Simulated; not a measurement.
# CH6AlBOSi: a spread of methods and bases, part 2 of 2

Gaussian basis; the settings change from run to run.

### 7 BHLYP/def2-SVPD

Options: charge -1, multiplicity 2, high accuracy.

in.yaml reads:

```yaml
crystal:
  periodic: [false, false, false]
  atoms:
    - {symbol: B, position_ang: [-1.359030, 0.116298, 1.033243]}
    - {symbol: Si, position_ang: [0.238126, -0.644769, 1.616073]}
    - {symbol: Al, position_ang: [-0.020084, 0.808926, -0.628636]}
    - {symbol: C, position_ang: [1.166178, -0.251333, -1.747447]}
    - {symbol: O, position_ang: [-0.013379, -0.476152, -2.097724]}
    - {symbol: H, position_ang: [-1.701630, 1.177204, 1.471579]}
    - {symbol: H, position_ang: [-2.004700, -0.418084, 0.164016]}
    - {symbol: H, position_ang: [0.849697, -1.884449, 1.065655]}
    - {symbol: H, position_ang: [1.197989, 0.015760, 2.538759]}
    - {symbol: H, position_ang: [-0.250019, 2.292958, -1.107894]}
    - {symbol: H, position_ang: [1.962252, -0.793359, -2.287125]}
basis:
  gaussian: {orbitals: def2-SVPD}
total_charge: -1
magnetization: {spin_polarized: true, initial_magnetization: 1}
hamiltonian: {xc: {name: BHLYP}}
accuracy: high
output: {forces: true}
```

The run is started by

```console
> dft run in.yaml --threads 4 --pin off --events-out ev --progress --plain --max-ram 10444MiB
```

What it wrote, shortened:

```text
Functional definition: BHLYP
  name "BHLYP"
  cite "Becke, J. Chem. Phys. 98, 1372 (1993) doi:10.1063/1.464304"
  cite "Becke, Phys. Rev. A 38, 3098 (1988) doi:10.1103/PhysRevA.38.3098"
  cite "Lee, Yang & Parr, Phys. Rev. B 37, 785 (1988) doi:10.1103/PhysRevB.37.785"
[...]
3185 factors; integrals over basis functions are off by at most 3.5e-9 eV
[...]
mean field -18321.52354489 eV, -673.3035715001 hartree, gradient 6.8e-8 eV, S^2 0.780185; 2 other end points of the search recorded, 0 dependent functions left out
[...]
reference -18321.52357735 eV, -673.3035726928 hartree; 27, 26 occupied and 132, 133 virtual orbitals, 3185 factors
Total energy: -18321.52357735 eV, -673.3035726928 hartree
Atom 0 at    -1.359030     0.116298     1.033243 Å, force    -0.370801     0.376626    -0.619565 eV/Å
Atom 1 at     0.238126    -0.644769     1.616073 Å, force     0.690558    -0.250975    -0.416103 eV/Å
Atom 2 at    -0.020084     0.808926    -0.628636 Å, force     0.458789    -0.842268    -0.357928 eV/Å
Atom 3 at     1.166178    -0.251333    -1.747447 Å, force     2.898994     1.178022     0.618341 eV/Å
Atom 4 at    -0.013379    -0.476152    -2.097724 Å, force    -3.260842    -0.378902    -0.499833 eV/Å
Atom 5 at    -1.701630     1.177204     1.471579 Å, force    -0.175813     0.065279     0.170850 eV/Å
Atom 6 at    -2.004700    -0.418084     0.164016 Å, force    -0.228383    -0.136306     0.258135 eV/Å
Atom 7 at     0.849697    -1.884449     1.065655 Å, force    -0.043627    -0.039793     0.282859 eV/Å
Atom 8 at     1.197989     0.015760     2.538759 Å, force     0.022411    -0.038321     0.072585 eV/Å
Atom 9 at    -0.250019     2.292958    -1.107894 Å, force    -0.075959     0.271595     0.061523 eV/Å
Atom 10 at     1.962252    -0.793359    -2.287125 Å, force     0.084674    -0.204957     0.429136 eV/Å
Dipole moment:     0.322952    -0.121271     0.149831 e Å
```

Wall time 18 s (4 threads of Intel Xeon Platinum 8488C, shared host); peak memory 1.1 GiB.

Largest force 3.321 eV/Å, ⟨S²⟩ 0.780.

### 8 BLYP/ANO-RCC-VTZP

Options: charge -1, multiplicity 2, a point charge of 2.00 e beside it, D3(BJ) dispersion, relativity set to scalar, high accuracy.

in.yaml: that of step 7 with these lines changed.

```diff
@@ -15,6 +15,6 @@
 basis:
-  gaussian: {orbitals: def2-SVPD}
+  gaussian: {orbitals: ANO-RCC-VTZP, point_charges: [{charge: 2.00, position_ang: [6.267, -0.495, -0.661]}]}
 total_charge: -1
 magnetization: {spin_polarized: true, initial_magnetization: 1}
-hamiltonian: {xc: {name: BHLYP}}
+hamiltonian: {xc: {name: BLYP}, dispersion: d3bj, pseudopotentials: {relativity: scalar}}
 accuracy: high
```

Same command.

What it wrote, shortened:

```text
Functional definition: BLYP
  name "BLYP"
  cite "Becke, Phys. Rev. A 38, 3098 (1988) doi:10.1103/PhysRevA.38.3098"
  cite "Lee, Yang & Parr, Phys. Rev. B 37, 785 (1988) doi:10.1103/PhysRevB.37.785"
[...]
4631 factors; integrals over basis functions are off by at most 3.3e-9 eV
[...]
mean field -18368.38349104 eV, -675.0256427583 hartree, gradient 3.6e-8 eV, S^2 0.750739; 5 other end points of the search recorded, 0 dependent functions left out
[...]
reference -18368.38354483 eV, -675.0256447349 hartree; 27, 26 occupied and 215, 216 virtual orbitals, 4631 factors
Total energy: -18368.94493459 eV, -675.0462754283 hartree
Relativity: scalar
Atom 0 at    -1.359030     0.116298     1.033243 Å, force    -0.369135     0.229068    -0.260276 eV/Å
Atom 1 at     0.238126    -0.644769     1.616073 Å, force     0.150838    -0.217219     0.107759 eV/Å
Atom 2 at    -0.020084     0.808926    -0.628636 Å, force    -0.136944     0.202100     0.069047 eV/Å
Atom 3 at     1.166178    -0.251333    -1.747447 Å, force     1.328379     0.371642    -0.011731 eV/Å
Atom 4 at    -0.013379    -0.476152    -2.097724 Å, force    -1.269070    -0.536274    -0.429392 eV/Å
Atom 5 at    -1.701630     1.177204     1.471579 Å, force    -0.002014    -0.048387     0.032396 eV/Å
Atom 6 at    -2.004700    -0.418084     0.164016 Å, force    -0.005340    -0.035274     0.152335 eV/Å
Atom 7 at     0.849697    -1.884449     1.065655 Å, force     0.100905    -0.067733     0.023809 eV/Å
Atom 8 at     1.197989     0.015760     2.538759 Å, force     0.223449     0.025768     0.027969 eV/Å
Atom 9 at    -0.250019     2.292958    -1.107894 Å, force     0.078462     0.049536     0.024836 eV/Å
Atom 10 at     1.962252    -0.793359    -2.287125 Å, force     1.358913     0.162342     0.691664 eV/Å
Dipole moment:    -2.270514     0.614481     1.405790 e Å
```

Run time: 2.6 min. Hardware: 4 threads of Intel Xeon Platinum 8488C, shared host; peak memory 2.4 GiB.

Largest force 1.533 eV/Å, ⟨S²⟩ 0.751.

### 9 B97M-V/def2-mTZVPP

Set apart from the defaults: finite nuclei, high accuracy.

in.yaml: that of step 8 with these lines changed.

```diff
@@ -15,6 +15,4 @@
 basis:
-  gaussian: {orbitals: ANO-RCC-VTZP, point_charges: [{charge: 2.00, position_ang: [6.267, -0.495, -0.661]}]}
-total_charge: -1
-magnetization: {spin_polarized: true, initial_magnetization: 1}
-hamiltonian: {xc: {name: BLYP}, dispersion: d3bj, pseudopotentials: {relativity: scalar}}
+  gaussian: {orbitals: def2-mTZVPP, nuclear_model: gaussian}
+hamiltonian: {xc: {name: B97M-V}}
 accuracy: high
```

Launched as before.

What it wrote, shortened:

```text
Functional definition: B97M-V
  name "B97M-V"
  cite "Mardirossian & Head-Gordon, J. Chem. Phys. 142, 074111 (2015) doi:10.1063/1.4907719"
  cite "Becke, J. Chem. Phys. 107, 8554 (1997) doi:10.1063/1.475007"
  cite "Vydrov & Van Voorhis, J. Chem. Phys. 133, 244103 (2010) doi:10.1063/1.3521275"
  # Of w^i u^j: cxij and so on, Table III.
[...]
  gx(w, u) = cx00 + cx01*u + cx02*u^2 + (cx10 + cx11*u)*w
  gss(w, u) = css00 + css02*u^2 + css10*w + (css32*w^3 + css42*w^4)*u^2
  gos(w, u) = cos00 + cos01*u + cos03*u^3 + cos10*w + cos32*w^3*u^2
[...]
      + integral(e_c_pw_mod_opposite_spin*gos(b97_w_opposite, b97_u_opposite)) + vv10(b, c)
3037 factors; integrals over basis functions are off by at most 5.5e-9 eV
[...]
mean field -18328.48903721 eV, -673.5595486215 hartree, gradient 7.1e-8 eV, S^2 0.000000; 0 other end points of the search recorded, 0 dependent functions left out
[...]
Atom 1 at     0.238126    -0.644769     1.616073 Å, force     0.023282    -0.009023     0.037812 eV/Å
Atom 2 at    -0.020084     0.808926    -0.628636 Å, force    -0.027573     0.138361     0.038086 eV/Å
Atom 3 at     1.166178    -0.251333    -1.747447 Å, force     0.411996    -0.005207     0.008051 eV/Å
Atom 4 at    -0.013379    -0.476152    -2.097724 Å, force    -0.270663    -0.063184    -0.074083 eV/Å
Atom 5 at    -1.701630     1.177204     1.471579 Å, force     0.009274    -0.078747    -0.009116 eV/Å
Atom 6 at    -2.004700    -0.418084     0.164016 Å, force     0.014283     0.012392     0.065562 eV/Å
Atom 7 at     0.849697    -1.884449     1.065655 Å, force    -0.006360     0.055369     0.007368 eV/Å
Atom 8 at     1.197989     0.015760     2.538759 Å, force    -0.025901    -0.029974    -0.052651 eV/Å
Atom 9 at    -0.250019     2.292958    -1.107894 Å, force     0.014418    -0.107929     0.031976 eV/Å
Atom 10 at     1.962252    -0.793359    -2.287125 Å, force    -0.103045     0.029242     0.034625 eV/Å
Dipole moment:     0.471831    -0.204332    -0.052286 e Å
```

Run time: 20 s. Hardware: 4 threads of Intel Xeon Platinum 8488C, shared host; peak memory 0.87 GiB.

Largest force 0.412 eV/Å, dipole 2.48 D.

### 10 revPBE0/pcseg-2

Set apart from the defaults: density fitting with cc-pVTZ-jkfit, high accuracy.

in.yaml: that of step 9 with these lines changed.

```diff
@@ -15,4 +15,4 @@
 basis:
-  gaussian: {orbitals: def2-mTZVPP, nuclear_model: gaussian}
-hamiltonian: {xc: {name: B97M-V}}
+  gaussian: {orbitals: pcseg-2, fitting: {mean_field: cc-pVTZ-jkfit}}
+hamiltonian: {xc: {name: revPBE0}}
 accuracy: high
```

The command is unchanged.

What it wrote, shortened:

```text
Functional definition: revPBE0
  name "revPBE0"
  cite "Zhang & Yang, Phys. Rev. Lett. 80, 890 (1998) doi:10.1103/PhysRevLett.80.890"
  cite "Adamo & Barone, J. Chem. Phys. 110, 6158 (1999) doi:10.1063/1.478522"
  cite "Perdew, Burke & Ernzerhof, Phys. Rev. Lett. 77, 3865 (1996) doi:10.1103/PhysRevLett.77.3865"
[...]
659 factors; integrals over basis functions are off by at most 8.2e-1 eV
[...]
mean field -18328.16084169 eV, -673.5474876587 hartree, gradient 7.2e-8 eV, S^2 0.000000; 0 other end points of the search recorded, 0 dependent functions left out
[...]
reference -18328.16084656 eV, -673.5474878376 hartree; 26, 26 occupied and 216, 216 virtual orbitals, 659 factors
Total energy: -18328.16084656 eV, -673.5474878376 hartree
Atom 0 at    -1.359030     0.116298     1.033243 Å, force    -0.110248     0.032867     0.004748 eV/Å
Atom 1 at     0.238126    -0.644769     1.616073 Å, force     0.070097    -0.053885     0.079114 eV/Å
Atom 2 at    -0.020084     0.808926    -0.628636 Å, force     0.001304     0.054026    -0.029176 eV/Å
Atom 3 at     1.166178    -0.251333    -1.747447 Å, force     0.227929     0.010491    -0.012671 eV/Å
Atom 4 at    -0.013379    -0.476152    -2.097724 Å, force    -0.177293    -0.049282    -0.094219 eV/Å
Atom 5 at    -1.701630     1.177204     1.471579 Å, force    -0.011377     0.001989     0.007953 eV/Å
Atom 6 at    -2.004700    -0.418084     0.164016 Å, force    -0.014158    -0.003854     0.010133 eV/Å
Atom 7 at     0.849697    -1.884449     1.065655 Å, force     0.006073    -0.013138     0.011499 eV/Å
Atom 8 at     1.197989     0.015760     2.538759 Å, force     0.012338     0.001027     0.015448 eV/Å
Atom 9 at    -0.250019     2.292958    -1.107894 Å, force    -0.000693     0.015586     0.003258 eV/Å
Atom 10 at     1.962252    -0.793359    -2.287125 Å, force    -0.003973     0.004171     0.003913 eV/Å
Dipole moment:     0.488812    -0.182078    -0.045607 e Å
```

It took 3.4 s on 4 threads of Intel Xeon Platinum 8488C, shared host; peak memory 0.46 GiB.

Largest force 0.229 eV/Å, dipole 2.52 D.

### 11 The runs in one table

| level | charge | multiplicity | geometry | functions | energy (eV) | time |
| --- | --- | --- | --- | --- | --- | --- |
| PBE-QIDH/6-31G | 0 | 1 | shaken | 65 | -18301.226 | 1.3 s |
| r2SCANh/aug-cc-pVDZ | 0 | 1 | relaxed | 177 | -18327.173 | 3.4 s |
| B3LYP/def2-TZVPD | 0 | 1 | relaxed | 254 | -18334.481 | 4.2 s |
| B97M-V/def2-TZVP | 0 | 1 | relaxed | 203 | -18356.377 | 6 s |
| r2SCAN50/ANO-RCC-VTZP | -1 | 2 | relaxed | 242 | -18358.905 | 30 s |
| BHLYP/def2-SVPD | -1 | 2 | relaxed | 159 | -18321.524 | 18 s |
| BLYP/ANO-RCC-VTZP | -1 | 2 | relaxed, point charge | 242 | -18368.945 | 2.6 min |
| B97M-V/def2-mTZVPP | 0 | 1 | relaxed | 141 | -18328.489 | 20 s |
| revPBE0/pcseg-2 | 0 | 1 | relaxed | 242 | -18328.161 | 3.4 s |

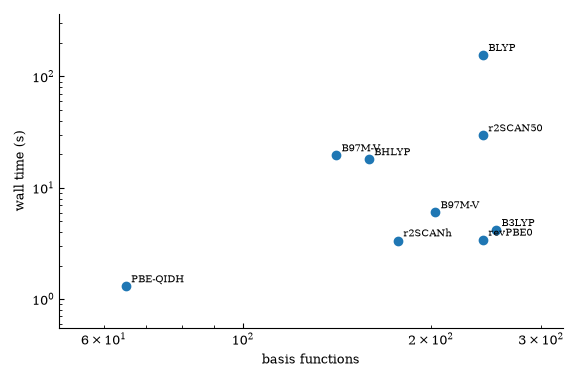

Wall time against the number of basis functions (shared host).

### 12 What came out

What follows sums up all 2 parts.

| quantity | value |
| --- | --- |
| runs | 9 |
| quickest | PBE-QIDH/6-31G, 1.3 s |
| slowest | BLYP/ANO-RCC-VTZP, 2.6 min |
| spread of total energies, same state and geometry | 29.2 eV |
| dipole, same state and geometry | 2.37 to 2.52 D |

**Reading.** Run time spans a factor of 120, from PBE-QIDH/6-31G to BLYP/ANO-RCC-VTZP. The jobs differ in tasks and options as well as level. The totals spread over 29 eV; they can't be compared across methods or bases. Some of these runs are scalar-relativistic and others not, which shifts the totals of all-electron atoms past neon by eV; core potentials, where a basis has them, take the core out of the total altogether. At the PBE0-D4/def2-TZVP geometry and in the same state, runs without warnings or point charges leave forces up to 0.41 eV/Å (B97M-V/def2-mTZVPP), against 10.3 eV/Å where the atoms were moved. At that geometry and state the dipole changes by 6 % between the lowest and highest value.
